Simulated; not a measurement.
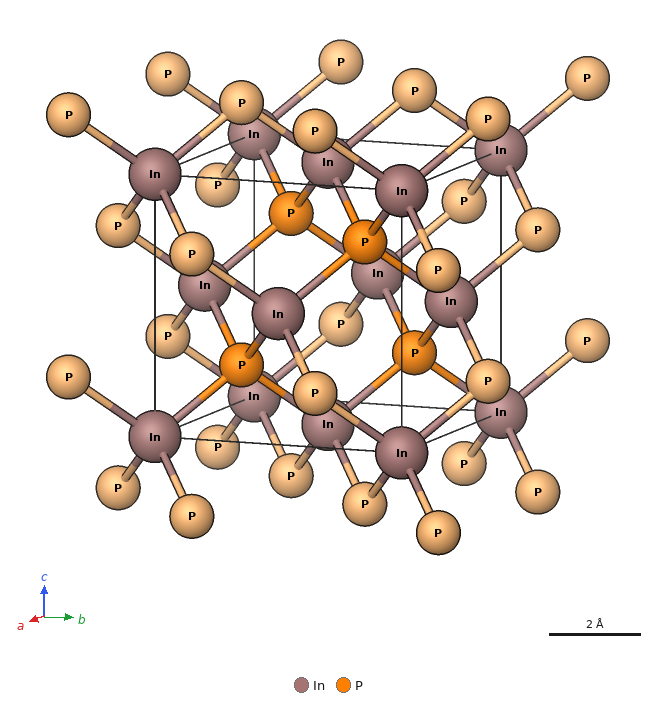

Fig. 1: The structure (ball-and-stick view of the cell 4 times as large as that of the calculation, set on its symmetry axes, seen slightly off an axis; neighbours outside the cell are drawn fainter). Near neighbours in the crystal (not all of them lie inside the picture): In has 4 P at 2.54 Å; P has 4 In at 2.54 Å.

## Single-point calculation, with input and output: InP (charge −0.1)

The run: single-point calculation of InP (F-43m, 2 atoms in the cell, total charge −0.1). Method and program: DFT PBE, scalar-relativistic, plane waves, PAW, no spin polarisation.

The structure derives from an entry of the Crystallography Open Database.

## Input file
```yaml
crystal:
  lattice:
    - [0.0, 2.9305, 2.9305]
    - [2.9305, 0.0, 2.9305]
    - [2.9305, 2.9305, 0.0]
  atoms:
    - { symbol: In, position: [0.0, 0.0, 0.0] }
    - { symbol: P, position: [0.25, 0.25, 0.25] }
total_charge: -0.1
basis:
  ecutwfc: 500
  fft_grid_basis: typed
kpoints:
  mp_grid: { grid: [10, 10, 10] }
hamiltonian:
  xc: pbe
  pseudopotentials: { kind: paw }
scf:
  occupations: { method: gaussian, width: 0.05 }
output:
  forces: true
  stress: true
  eigenvalues: true
  bader: true
  write_density: true
  volumetric_format: npy
```

Run on 2 threads of Arm Neoverse N1, 98 GiB of memory available, shared host.

Launch command:
```bash
dft run input.yaml --threads 2 --pin off --max-ram 4096MiB --backend cpu --events-out ev --progress --plain --runs-dir out
```

## Output
```
Engine: dft, aarch64-unknown-linux-gnu
Pseudopotentials: kind: paw
Pseudopotential: In, paw, valence charge 13, recommended cutoff 420 eV (normal), In.paw
Pseudopotential: P, paw, valence charge 5, recommended cutoff 420 eV (normal), P.paw
Functional definition: PBE
  parameter kappa = 0.804
  parameter beta = 0.06672455060314922
  exchange = pbe_x(kappa = kappa, mu = beta*pi^2/3)
  correlation = pbe_c(beta = beta)
Crystal: 2 atoms, lattice volume = 50.333 Å³
Basis set: ecut = 500 eV, 1243 PW (Γ), exchange–correlation on 64×64×64 points (8 copies of the dense FFT grid, shifted against one another)
Bands: 14, of which v1, the nominal top of the filled ones, is band 9 counted from 1 (8 counted from 0)
Symmetry: 24 space group operations
Space group: F-43m (ITA 216), of the structure as read, at distance tolerance 3.7e-5 Å
k-points: 47 of 1000 (time reversal used)
Non-local potential: In, projectors of the file, l = 0: 2, l = 1: 2, l = 2: 2, l = 3: 2
Non-local potential: P, projectors of the file, l = 0: 2, l = 1: 2, l = 2: 2
PAW form: soft (Blöchl's): semilocal exchange-correlation on the pseudo side does not see the compensation charge
PAW one-centre angular grid: In, 590 points (default); XC on 64 Gauss nodes
PAW one-centre angular grid: P, 110 points (default); XC on 64 Gauss nodes
Initial density: superposition of atomic densities (neutral atoms scaled as one to the charged cell's electrons: chi_scale 0, normalization atom), corrected by the library's trained network
Initial wavefunctions: pseudopotential atomic-orbital guess
Functional: x = pbe(κ = 0.804, μ = 0.2195149727645171), c = pbe(β = 0.06672455060314922)
SCF iter   1: F=—  HF=-6353.149088 eV  |F-HF|=—  |Δ(HF+E_count)|=         —  Δρ=1.07e-2  dr2=6.02e-2  ethr=1.77e-3  ⟨swp⟩=7.0  Hψ=4273  notcnv=0
preconditioner: auto → none  [insulator: Δε(μ)=0.095 eV  Ē_g=15.165 eV  σ=0.050 eV  W_gap=0.68  n_scr=14 (ndim 8)  ℏωp=22.3 eV  f_vac=0.019  D(μ)=0.24/eV (n_scr^D=0)  ε∞_Penn≈3.2]
SCF iter   2: F=—  HF=-6353.120718 eV  |F-HF|=—  |Δ(HF+E_count)|=   2.84e-2  Δρ=1.38e-3  dr2=2.07e-3  ethr=3.33e-4  ⟨swp⟩=3.0  Hψ=1751  notcnv=0  defer=34
SCF iter   3: F=—  HF=-6353.120021 eV  |F-HF|=—  |Δ(HF+E_count)|=   6.97e-4  Δρ=5.59e-4  dr2=2.29e-4  ethr=1.14e-5  ⟨swp⟩=2.0  Hψ=817  notcnv=0  defer=34
SCF iter   4: F=—  HF=-6353.119976 eV  |F-HF|=—  |Δ(HF+E_count)|=   4.53e-5  Δρ=1.89e-4  dr2=3.02e-5  ethr=1.27e-6  ⟨swp⟩=3.0  Hψ=1196  notcnv=0  defer=34
SCF iter   5: F=—  HF=-6353.119978 eV  |F-HF|=—  |Δ(HF+E_count)|=   2.67e-6  Δρ=3.21e-5  dr2=3.87e-7  ethr=1.67e-7  ⟨swp⟩=3.0  Hψ=1095  notcnv=0  defer=34
SCF iter   6: F=-6353.119979 eV  HF=-6353.119979 eV  |F-HF|=1.54e-8  |Δ(HF+E_count)|=   7.81e-7  Δρ=6.25e-6  dr2=2.08e-8  ethr=5.52e-10  ⟨swp⟩=10.7  Hψ=3884  notcnv=0
SCF 1 converged in 6 iterations: F = -6353.119979 eV  dr2 = 2.08e-8
  greatest PAW one-centre occupation: 0.981 electrons in one spin orbital (limit 2), on the In atom at site 0 (counted from 0), in its partial waves of l = 2
```

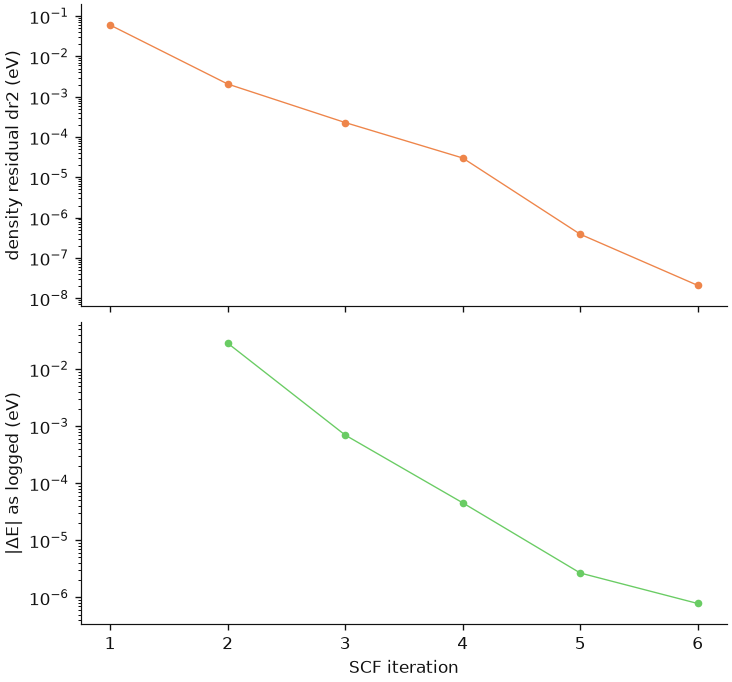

Fig. 2: Convergence of the self-consistent field: density residual dr2 and size of the energy change against the SCF iteration. The residual falls at every step.

```
SCF converged after 6 iterations
Free energy (F): -6353.119979 eV
Harris-Foulkes:  -6353.119979 eV  (|F-HF|=1.54e-8)
Internal energy: -6353.119706 eV  (E = F + TS)
E sigma→0 (E₀):  -6353.119843 eV
Entropy (-TS):   -0.000273 eV (-0.136 meV/atom)
Fermi energy:    8.857054 eV
--- Per-component energies (eV) ---
  E_band       = -51.276497
  E_kinetic    = 315.183284
  E_local      = -1398.200040  (includes V_loc(G=0)·N_el)
  E_nonlocal   = 401.703241
  E_hartree    = 551.680392
  E_xc         = -277.796680
  E_vxc        = -161.400184  (∫ρ·V_xc dr)
  E_paw        = -4724.981625  (= ΣΔE_a)
  E_vpaw       = -311.920963  (= ΣTr[D̂ρ^β])
  E_aug_tail   = 0.000008  (compensation charges beyond the density's cutoff)
  E_ewald      = -1220.708286
  E_smearing   = -0.000273  (= −TS)
  E_closure    = -0.000000  (closes the sum)
  E_deformation_potential = -1.306305  (in the stress; not in F)
  Σ components = -6353.119979   (vs F -6353.119979, Δ=0.00e0)
--- Forces (eV/Å), atoms counted from 1 ---
  atom   1  In     0.00000000     0.00000000    -0.00000000
  atom   2  P     -0.00000000     0.00000000    -0.00000000
  max |Σ_I F_I| component: 7.40e-17 eV/Å
--- Stress (GPa, compression-positive) ---
        3.972390       0.000000      -0.000000
        0.000000       3.972390       0.000000
       -0.000000       0.000000       3.972390
  P = ⅓ Tr σ = 3.9724 GPa (39.724 kbar)
--- Band table (eV; the first three rows and the last of 47) ---
  k-point 0: bands = ["-7.1811", "-7.1811", "-7.1811", "-7.0287", "-7.0287", "-4.5378", "6.9876", "6.9876", "6.9876", "7.6805", "11.0525", "11.0525", "11.0525", "15.4933"]
  k-point 1: bands = ["-7.1937", "-7.1762", "-7.1762", "-7.0287", "-7.0287", "-4.4226", "5.8228", "6.8627", "6.8627", "8.4717", "11.1162", "11.2401", "11.2401", "15.8898"]
  k-point 2: bands = ["-7.2253", "-7.1642", "-7.1642", "-7.0276", "-7.0276", "-4.0913", "4.2852", "6.5797", "6.5797", "8.8023", "11.6142", "11.6142", "11.7394", "15.4722"]
  k-point 46: bands = ["-7.3378", "-7.1159", "-7.0845", "-7.0526", "-7.0107", "-2.0768", "1.3651", "4.0708", "4.1032", "10.7288", "11.0097", "13.1013", "13.5319", "17.1266"]
--- Bader charges: 2 sites ---
  site symbol  charge [e]  shift [e]
     0     In      0.8191     0.0035
     1      P     -0.9191     0.0035
  estimated error of the sums over rays = 3.5e-4 e
```

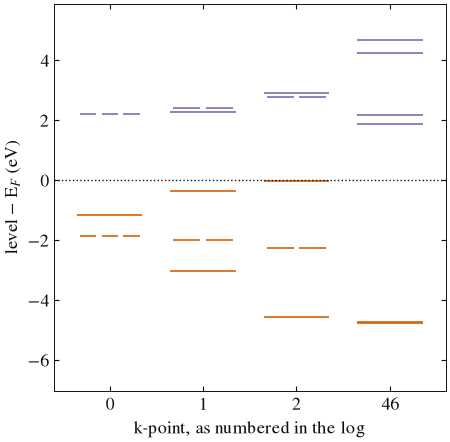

Fig. 3: Kohn–Sham levels near the Fermi level (dotted) at the few k-points that the log prints; levels within 0.02 eV of each other stand side by side. The system is metallic on the full mesh.

## Results in brief

- outcome: converged
- space group (tolerance 0.01 Å): F-43m (216)
- electrons treated: 18.100
- free energy: −6353.1200 eV
- Fermi energy: 8.857 eV
- gap on the k-point mesh: none (metallic)
- pressure: 3.97 GPa
- largest force (length of the vector): under 0.001 eV/Å
- wall time: 17 s (CPU time 33 s)
- peak memory: 0.36 GiB
